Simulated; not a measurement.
# Pb on the Ge site in Ge₃N₄: how the atoms around it move

Pb on the Ge site in Ge₃N₄, a crystal with space group P6₃/m: charge state −1, in a supercell of 56 atoms whose total spin moment was set to 1 μB. The atoms were relaxed with PBEsol.

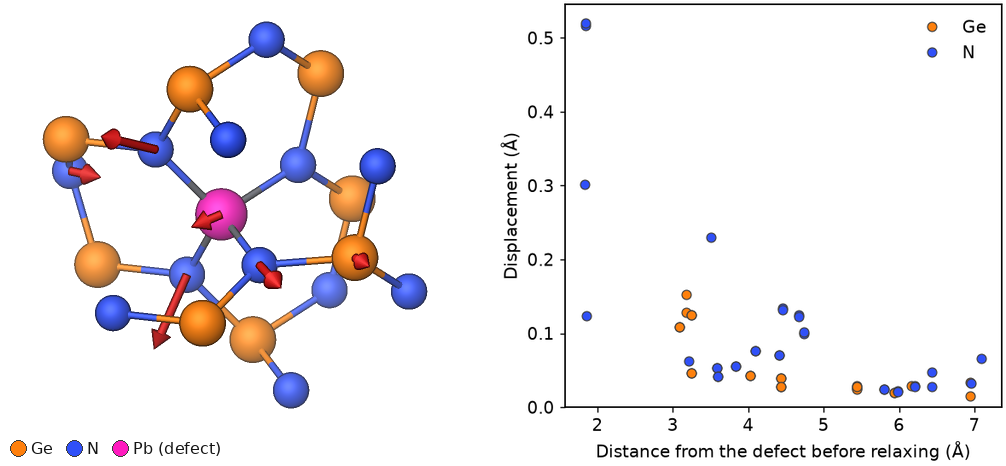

Left: the surroundings of the defect before relaxing, with arrows 3 times as long as the displacements. Right: how far each other atom moves.

The nearest neighbours of the Pb atom are four N. Their distance from it grows from 1.84 to 2.16 Å on average. Pb itself leaves the site's centre by 0.21 Å. The largest displacement of another atom is 0.52 Å; beyond 4.0 Å, half the shortest distance between a defect and its periodic image, no atom moves by more than 0.14 Å.

The run (relaxation of atoms, PBEsol, spin-polarised, Ge23PbN32, 56 atoms, charge -1, k-mesh 1×1×1, cutoff 420 eV) took 2.7 min on 4 threads of Arm Neoverse V1, shared host.
